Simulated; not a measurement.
# Geometry relaxation of Si₆N (part 2 of 3)

Si₆N (slab, 7 atoms in the cell); DFT PBE, scalar-relativistic, plane waves, PAW, PAW set soft_1, spin-polarised; cutoff 420 eV, 7×5×1 k-mesh, Gaussian smearing of 0.05 eV, collinear spins. The structure derives from an entry of the Crystallography Open Database. The input holds or restrains some coordinates. Forces given for the steps count only the free coordinates.

Geometry of the input (Å; fractional positions):
```
3.8675  0.0000  0.0000
0.0000  5.4695  0.0000
0.0000  0.0000  19.2238
Si 0.5000  0.0000  0.2081
Si 0.0000  0.2500  0.2081
Si 0.0000  0.5024  0.3063
Si 0.5000  0.7476  0.3063
Si 0.5000  0.0099  0.4018
Si 0.0000  0.2401  0.4018
N  0.6667  0.0099  0.4867
```

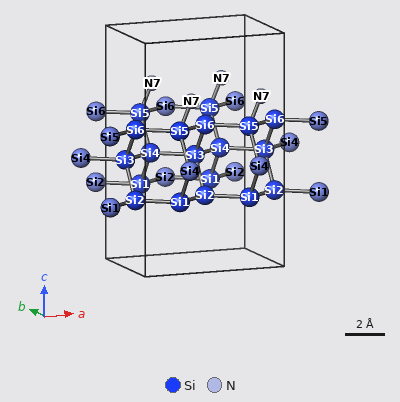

The geometry at step 4 of the log (ball-and-stick view of the 2 × 1 repeat of the cell, with the vacuum cut short, seen slightly off an axis; neighbours outside the cell are drawn fainter; atoms are numbered from 1 in the order of the input).

## The program's output, continued
```
SCF iter   1: F=—  HF=-4192.283423 eV  |F-HF|=—  |Δ(HF+E_count)|=         —  Δρ=3.51e-3 (↑1.40e-3 ↓3.51e-3)  dr2=1.41e-1  dr2_m=1.34e-2  M=0.830 μB ∫|m|=1.896 μB  β_m=1.20  ethr=4.80e-4  p=-0.227 e·Å  D=-1.01e-1 V/Å  ΔV_dip=1.94 eV  dr2_dipole=3.01e-2  V_vac-E_F(+/−)=6.71/4.77 eV  ⟨swp⟩=1.0  Hψ=2716  notcnv=0  defer=73
efield: sawtooth ramp at fractional position 0.8274 (handed on by an earlier solve), width 0.0400; the density the first Hamiltonian is built on has a dipole p = -0.227 e·Å; the dipole correction subtracts the counter field D = -1.01e-1 V/Å, which shifts the + side's vacuum level by +1.94 eV against the − side's; the planar-averaged density in the ramp window peaks in size at 9.7e-7 e/Å³
preconditioner: auto → LDOS  [metal: Δε(μ)=0.007 eV  Ē_g=7.771 eV  σ=0.050 eV  W_gap=0.07  n_scr=38 (ndim 8)  ℏωp=9.9 eV  f_vac=0.560  D(μ)=4.38/eV (n_scr^D=18)]
spin=Collinear: LDOS preconditioning applied to the charge; magnetization (m = ρ↑ − ρ↓) channel mixes plain (no charge-response kernel on spin).
SCF iter   2: F=—  HF=-4192.296946 eV  |F-HF|=—  |Δ(HF+E_count)|=   1.35e-2  Δρ=3.14e-3 (↑1.40e-3 ↓3.14e-3)  dr2=2.35e-1  dr2_m=3.36e-3  M=0.802 μB ∫|m|=1.814 μB  β_m=0.43  ethr=4.80e-4  p=-0.227 e·Å  D=-1.01e-1 V/Å  ΔV_dip=1.94 eV  dr2_dipole=5.87e-2  V_vac-E_F(+/−)=6.72/4.78 eV  ⟨swp⟩=1.4  Hψ=777  notcnv=0  defer=73
density mixer auto → msr1: a metal under ldos (density of states about μ 1.00 of a free-electron gas's, 38 screened modes)
SCF iter   3: F=—  HF=-4192.287247 eV  |F-HF|=—  |Δ(HF+E_count)|=   9.70e-3  Δρ=2.42e-3 (↑8.95e-4 ↓2.42e-3)  dr2=9.49e-2  dr2_m=4.63e-3  M=0.825 μB ∫|m|=1.868 μB  β_m=0.71  ethr=4.80e-4  p=-0.227 e·Å  D=-1.01e-1 V/Å  ΔV_dip=1.95 eV  dr2_dipole=2.31e-2  V_vac-E_F(+/−)=6.71/4.76 eV  ⟨swp⟩=1.0  Hψ=755  notcnv=0  defer=73
SCF iter   4: F=—  HF=-4192.285339 eV  |F-HF|=—  |Δ(HF+E_count)|=   1.91e-3  Δρ=6.66e-4 (↑3.10e-4 ↓6.66e-4)  dr2=8.67e-3  dr2_m=3.20e-4  M=0.837 μB ∫|m|=1.863 μB  β_m=0.78  ethr=3.27e-4  p=-0.231 e·Å  D=-1.03e-1 V/Å  ΔV_dip=1.98 eV  dr2_dipole=1.99e-3  V_vac-E_F(+/−)=6.72/4.74 eV  ⟨swp⟩=1.1  Hψ=758  notcnv=0  defer=73
SCF iter   5: F=—  HF=-4192.286467 eV  |F-HF|=—  |Δ(HF+E_count)|=   1.13e-3  Δρ=1.07e-4 (↑9.89e-5 ↓1.07e-4)  dr2=5.49e-5  dr2_m=2.29e-5  M=0.844 μB ∫|m|=1.865 μB  β_m=0.82  ethr=2.99e-5  p=-0.233 e·Å  D=-1.04e-1 V/Å  ΔV_dip=2.00 eV  dr2_dipole=1.44e-6  V_vac-E_F(+/−)=6.74/4.74 eV  ⟨swp⟩=1.6  Hψ=927  notcnv=0  defer=73
SCF iter   6: F=—  HF=-4192.286641 eV  |F-HF|=—  |Δ(HF+E_count)|=   1.75e-4  Δρ=5.44e-5 (↑4.27e-5 ↓5.44e-5)  dr2=4.78e-5  dr2_m=6.64e-6  M=0.845 μB ∫|m|=1.864 μB  β_m=0.86  ethr=1.89e-7  p=-0.233 e·Å  D=-1.04e-1 V/Å  ΔV_dip=1.99 eV  dr2_dipole=1.81e-5  V_vac-E_F(+/−)=6.73/4.74 eV  ⟨swp⟩=23.0  Hψ=10852  notcnv=0
SCF iter   7: F=-4192.286653 eV  HF=-4192.286655 eV  |F-HF|=1.73e-6  |Δ(HF+E_count)|=   1.33e-5  Δρ=2.53e-5 (↑1.86e-5 ↓2.53e-5)  dr2=4.45e-6  dr2_m=1.46e-6  M=0.844 μB ∫|m|=1.862 μB  ethr=1.65e-7  p=-0.233 e·Å  D=-1.03e-1 V/Å  ΔV_dip=1.99 eV  dr2_dipole=8.78e-7  V_vac-E_F(+/−)=6.73/4.74 eV  ⟨swp⟩=13.7  Hψ=8028  notcnv=0
SCF 2 converged in 7 iterations: F = -4192.286653 eV  dr2 = 4.45e-6
[... from here on the iterations of each SCF are left out, up to the last one ...]
relax step   2: F+E_penalty+E_count = -4192.28665307 eV  Δ(F+E_penalty+E_count) = -4.746e-2 eV  max|allowed force component| = 1.183e0 eV/Å  Δτ_max = 0.0342 Å  (7 SCF iters, dr2 threshold 1.00e-4 eV, accepted)
efield: sawtooth ramp at fractional position 0.8274 (handed on by an earlier solve), width 0.0400; the density the first Hamiltonian is built on has a dipole p = -0.233 e·Å; the dipole correction subtracts the counter field D = -1.03e-1 V/Å, which shifts the + side's vacuum level by +1.99 eV against the − side's; the planar-averaged density in the ramp window peaks in size at 1.1e-6 e/Å³
preconditioner: auto → LDOS  [metal: Δε(μ)=0.017 eV  Ē_g=7.505 eV  σ=0.050 eV  W_gap=0.18  n_scr=38 (ndim 8)  ℏωp=9.7 eV  f_vac=0.563  D(μ)=2.38/eV (n_scr^D=6)]
spin=Collinear: LDOS preconditioning applied to the charge; magnetization (m = ρ↑ − ρ↓) channel mixes plain (no charge-response kernel on spin).
density mixer auto → msr1: a metal under ldos (density of states about μ 1.02 of a free-electron gas's, 38 screened modes)
SCF 3 converged in 10 iterations: F = -4192.327724 eV  dr2 = 5.70e-7
relax step   3: F+E_penalty+E_count = -4192.32772413 eV  Δ(F+E_penalty+E_count) = -4.107e-2 eV  max|allowed force component| = 5.802e-1 eV/Å  Δτ_max = 0.0981 Å  (10 SCF iters, dr2 threshold 8.74e-5 eV, accepted)
efield: sawtooth ramp at fractional position 0.8274 (handed on by an earlier solve), width 0.0400; the density the first Hamiltonian is built on has a dipole p = -0.244 e·Å; the dipole correction subtracts the counter field D = -1.09e-1 V/Å, which shifts the + side's vacuum level by +2.09 eV against the − side's; the planar-averaged density in the ramp window peaks in size at 1.3e-6 e/Å³
preconditioner: auto → LDOS  [metal: Δε(μ)=0.025 eV  Ē_g=7.749 eV  σ=0.050 eV  W_gap=0.27  n_scr=38 (ndim 8)  ℏωp=9.9 eV  f_vac=0.562  D(μ)=3.94/eV (n_scr^D=18)]
spin=Collinear: LDOS preconditioning applied to the charge; magnetization (m = ρ↑ − ρ↓) channel mixes plain (no charge-response kernel on spin).
density mixer auto → msr1: a metal under ldos (density of states about μ 1.05 of a free-electron gas's, 38 screened modes)
SCF 4 converged in 8 iterations: F = -4192.334501 eV  dr2 = 1.14e-7
relax step   4: F+E_penalty+E_count = -4192.33450079 eV  Δ(F+E_penalty+E_count) = -6.777e-3 eV  max|allowed force component| = 4.593e-2 eV/Å  Δτ_max = 0.0264 Å  (8 SCF iters, dr2 threshold 8.10e-5 eV, accepted)
efield: sawtooth ramp at fractional position 0.8274 (handed on by an earlier solve), width 0.0400; the density the first Hamiltonian is built on has a dipole p = -0.242 e·Å; the dipole correction subtracts the counter field D = -1.08e-1 V/Å, which shifts the + side's vacuum level by +2.07 eV against the − side's; the planar-averaged density in the ramp window peaks in size at 1.4e-6 e/Å³
preconditioner: auto → LDOS  [metal: Δε(μ)=0.025 eV  Ē_g=7.768 eV  σ=0.050 eV  W_gap=0.27  n_scr=38 (ndim 8)  ℏωp=9.9 eV  f_vac=0.562  D(μ)=3.55/eV (n_scr^D=12)]
spin=Collinear: LDOS preconditioning applied to the charge; magnetization (m = ρ↑ − ρ↓) channel mixes plain (no charge-response kernel on spin).
density mixer auto → msr1: a metal under ldos (density of states about μ 1.04 of a free-electron gas's, 38 screened modes)
SCF 5 converged in 6 iterations: F = -4192.334501 eV  dr2 = 1.51e-9
relax step   5: F+E_penalty+E_count = -4192.33450128 eV  Δ(F+E_penalty+E_count) = -4.910e-7 eV  max|allowed force component| = 4.628e-2 eV/Å  Δτ_max = 0.0000 Å  (6 SCF iters, accepted)
SCF iter   1: F=—  HF=-4192.334597 eV  |F-HF|=—  |Δ(HF+E_count)|=         —  Δρ=2.30e-4 (↑1.11e-4 ↓2.30e-4)  dr2=6.58e-4  dr2_m=5.75e-5  M=0.687 μB ∫|m|=1.553 μB  β_m=1.20  ethr=2.41e-5  p=-0.242 e·Å  D=-1.08e-1 V/Å  ΔV_dip=2.07 eV  dr2_dipole=1.35e-4  V_vac-E_F(+/−)=6.85/4.77 eV  ⟨swp⟩=1.0  Hψ=1404  notcnv=0
efield: sawtooth ramp at fractional position 0.8274 (handed on by an earlier solve), width 0.0400; the density the first Hamiltonian is built on has a dipole p = -0.242 e·Å; the dipole correction subtracts the counter field D = -1.08e-1 V/Å, which shifts the + side's vacuum level by +2.07 eV against the − side's; the planar-averaged density in the ramp window peaks in size at 1.4e-6 e/Å³
preconditioner: auto → LDOS  [metal: Δε(μ)=0.029 eV  Ē_g=7.771 eV  σ=0.050 eV  W_gap=0.31  n_scr=38 (ndim 8)  ℏωp=9.9 eV  f_vac=0.562  D(μ)=3.45/eV (n_scr^D=12)]
spin=Collinear: LDOS preconditioning applied to the charge; magnetization (m = ρ↑ − ρ↓) channel mixes plain (no charge-response kernel on spin).
SCF iter   2: F=—  HF=-4192.334628 eV  |F-HF|=—  |Δ(HF+E_count)|=   3.01e-5  Δρ=1.57e-4 (↑8.56e-5 ↓1.57e-4)  dr2=6.21e-4  dr2_m=6.68e-6  M=0.686 μB ∫|m|=1.550 μB  β_m=0.38  ethr=2.27e-6  p=-0.242 e·Å  D=-1.08e-1 V/Å  ΔV_dip=2.07 eV  dr2_dipole=1.47e-4  V_vac-E_F(+/−)=6.85/4.77 eV  ⟨swp⟩=1.0  Hψ=1116  notcnv=0
density mixer auto → msr1: a metal under ldos (density of states about μ 1.05 of a free-electron gas's, 38 screened modes)
SCF iter   3: F=—  HF=-4192.334582 eV  |F-HF|=—  |Δ(HF+E_count)|=   4.51e-5  Δρ=8.25e-5 (↑7.34e-5 ↓8.25e-5)  dr2=2.11e-4  dr2_m=4.02e-6  M=0.686 μB ∫|m|=1.549 μB  β_m=0.62  ethr=2.14e-6  p=-0.243 e·Å  D=-1.08e-1 V/Å  ΔV_dip=2.07 eV  dr2_dipole=4.90e-5  V_vac-E_F(+/−)=6.85/4.77 eV  ⟨swp⟩=1.0  Hψ=758  notcnv=0
SCF iter   4: F=—  HF=-4192.334595 eV  |F-HF|=—  |Δ(HF+E_count)|=   1.23e-5  Δρ=2.30e-5 (↑2.30e-5 ↓1.62e-5)  dr2=9.86e-6  dr2_m=4.62e-7  M=0.687 μB ∫|m|=1.550 μB  β_m=0.64  ethr=7.28e-7  p=-0.243 e·Å  D=-1.08e-1 V/Å  ΔV_dip=2.08 eV  dr2_dipole=1.77e-6  V_vac-E_F(+/−)=6.85/4.77 eV  ⟨swp⟩=1.0  Hψ=758  notcnv=0
SCF iter   5: F=—  HF=-4192.334549 eV  |F-HF|=—  |Δ(HF+E_count)|=   4.61e-5  Δρ=1.23e-5 (↑7.39e-6 ↓1.23e-5)  dr2=6.68e-7  dr2_m=3.32e-7  M=0.687 μB ∫|m|=1.550 μB  β_m=0.80  ethr=3.40e-8  p=-0.243 e·Å  D=-1.08e-1 V/Å  ΔV_dip=2.08 eV  dr2_dipole=2.42e-7  V_vac-E_F(+/−)=6.85/4.77 eV  ⟨swp⟩=2.4  Hψ=1181  notcnv=0
SCF iter   6: F=—  HF=-4192.334551 eV  |F-HF|=—  |Δ(HF+E_count)|=   1.94e-6  Δρ=7.08e-6 (↑3.79e-6 ↓7.08e-6)  dr2=5.58e-7  dr2_m=7.36e-8  M=0.687 μB ∫|m|=1.550 μB  β_m=0.78  ethr=2.30e-9  p=-0.243 e·Å  D=-1.08e-1 V/Å  ΔV_dip=2.07 eV  dr2_dipole=1.55e-7  V_vac-E_F(+/−)=6.85/4.77 eV  ⟨swp⟩=2.0  Hψ=1280  notcnv=0
iter 7 did not close the SCF: its close was put off for a magnetic moment that had not settled (scf_convergence_deferred on its scf_iter line)
SCF iter   7: F=-4192.334551 eV  HF=-4192.334551 eV  |F-HF|=3.63e-9  |Δ(HF+E_count)|=   2.98e-7  Δρ=1.45e-6 (↑8.16e-7 ↓1.45e-6)  dr2=2.62e-8  dr2_m=3.98e-9  M=0.687 μB ∫|m|=1.550 μB  β_m=0.80  ethr=3.45e-10  p=-0.243 e·Å  D=-1.08e-1 V/Å  ΔV_dip=2.07 eV  dr2_dipole=8.63e-9  V_vac-E_F(+/−)=6.85/4.77 eV  ⟨swp⟩=13.8  Hψ=6639  notcnv=0
SCF iter   8: F=-4192.334551 eV  HF=-4192.334551 eV  |F-HF|=2.22e-9  |Δ(HF+E_count)|=   2.81e-8  Δρ=5.33e-7 (↑4.28e-7 ↓5.33e-7)  dr2=9.81e-10  dr2_m=7.51e-10  M=0.687 μB ∫|m|=1.550 μB  ethr=9.02e-11  p=-0.243 e·Å  D=-1.08e-1 V/Å  ΔV_dip=2.07 eV  dr2_dipole=7.62e-11  V_vac-E_F(+/−)=6.85/4.77 eV  ⟨swp⟩=7.9  Hψ=5522  notcnv=0
SCF 6 converged in 8 iterations: F = -4192.334551 eV  dr2 = 9.81e-10
relax step   6: F+E_penalty+E_count = -4192.33455089 eV  Δ(F+E_penalty+E_count) = -4.961e-5 eV  max|allowed force component| = 9.809e-4 eV/Å  Δτ_max = 0.0022 Å  (8 SCF iters, accepted)
```

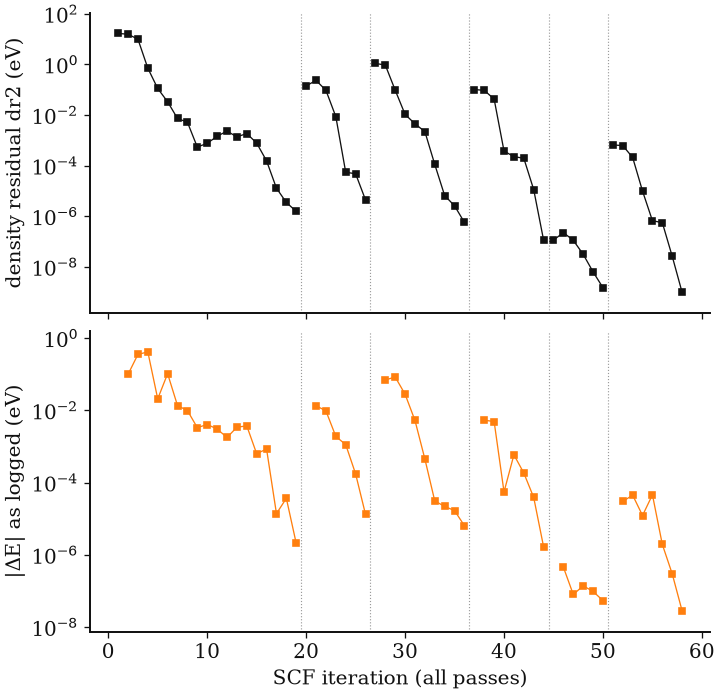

Convergence of the self-consistent field: density residual dr2 and size of the energy change against the SCF iteration. The dotted lines part the SCF passes of the relaxation: geometry steps, rejected trials and re-solves on a re-selected basis. The 6 passes take 6 to 19 iterations each, 58 in all.

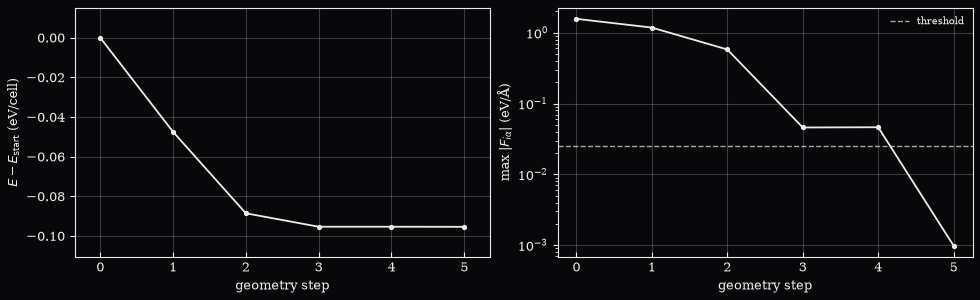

Progress of the restrained relaxation, step by step (the first geometry is step 0 here and step 1 in the log).

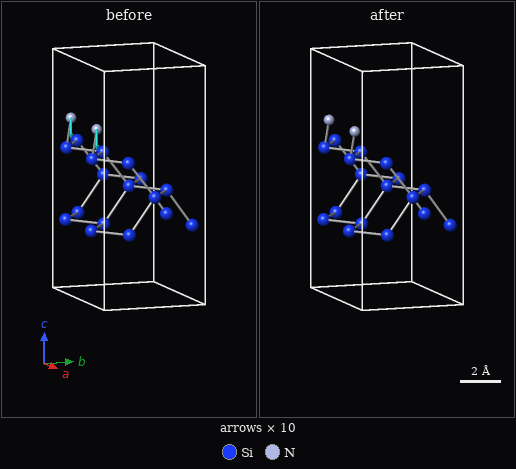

Before (left) and after (right) the restrained relaxation, at one scale (ball-and-stick view of the 2 × 1 repeat of the cell, with the vacuum cut short, seen slightly off an axis). The teal arrows give the displacements, magnified 10 times. After 5 geometry steps the energy has fallen by 95.4 meV per cell of the calculation. The largest force component goes from 1.6 to 0.00098 eV/Å. The atom that moves furthest is N7 (0.11 Å). Si stays in place. The cell stays as it was. Distances before and after: Si5–N7 1.756 → 1.655 Å. (Atoms are counted from 1 in the order of the input.)

```
WARN: The output density's exchange-correlation potential varies sharply where the density is thin. Do not read a vacuum level from v_tot or v_xc, or from such a field of the output density. On a cell that repeats whose density bears no net charge and no dipole along the vacuum's axis use v_es (v_loc + v_h of the components); under efield.dipole_correction with no amplitude use v_es + v_field, which holds any external_charges[].barrier, or the levels of the report's work_function block, which leave it out; under a non-zero efield.amplitude the vacuum is tilted and has no level; on a cell that repeats and bears such a dipole with no correction it is tilted too, and efield.dipole_correction with no amplitude gives each side of its ramp a level where efield: is served; in a cell that repeats whose density bears a net charge (total_charge, or a fill off its count) it is curved and has none; of a slab under crystal.periodic whose density bears no net charge use v_es, which has a level on each side, short of where the two are joined; of another it falls or rises all the way out and has none; of a slab beside external_charges read slab_vacuum_level instead, which it has where they leave it neutral. The grid or the basis barely resolves most such structure, and the values can differ between equally converged runs; as a rule a tighter scf.convergence.dr2_threshold does not remove it. Where the density itself ripples (under the LDA too) a higher basis.ecutwfc lessens it. The files hold the spikes' plane waves up to the density's cutoff. Files: v_tot_of_output_density and the like, and their columns of v_z.tsv (output.write_potential); v_xc_of_output_density and the like, and their columns of v_comp_z.tsv (output.write_potential_components). Measured: with its Gaussian average of σ = 0.25 Å subtracted twice, the exchange-correlation potential is over 0.1 eV at 356 of the grid points where the equally averaged density (valence and model cores) is under 1e-3 e/Å³, and 0.427 eV at the most among them, at an averaged density of 9.9e-4 e/Å³. The input density's (outcome.potential() and, of a run that writes arrays, v_tot and v_xc) is over 0.1 eV, so measured, at 227 points of its own thin density, 0.427 eV at the most. See output.write_potential in the manual, Limitations
SCF converged after 8 iterations
Magnetization: 0.6868 μB (14.8434 up, 14.1566 down)
Absolute magnetization: 1.5561 μB (∫|ρ↑−ρ↓|, with the PAW one-centre terms)
Spin contamination: 0.3972 ħ² per cell (⟨S²⟩ above its minimum at these occupations)
Per-site moments (μB) at R_I (Å): [(-0.11718849250399349, 0.9648387311932566), (0.059423951255181365, 0.9648387311932568), (-9.748969905462765e-5, 0.9611008337693687), (0.018476865906613696, 0.9611008337693685), (0.004367731261245113, 0.6828690802333871), (0.06479907421153129, 0.9519509249536612), (0.3668505134584897, 0.6828690802333871)]
Free energy (F): -4192.334551 eV
```

Run time: the PBE relaxation behind this (7 atoms in its input) needed 2.5 min on 2 threads of Arm Neoverse V2, with a peak memory of 0.71 GiB. Launch command: `dft run input.yaml --threads 2 --pin off --max-ram 6144MiB --backend cpu --events-out ev --progress --plain --runs-dir out`. The host was shared, and the program was a development build.
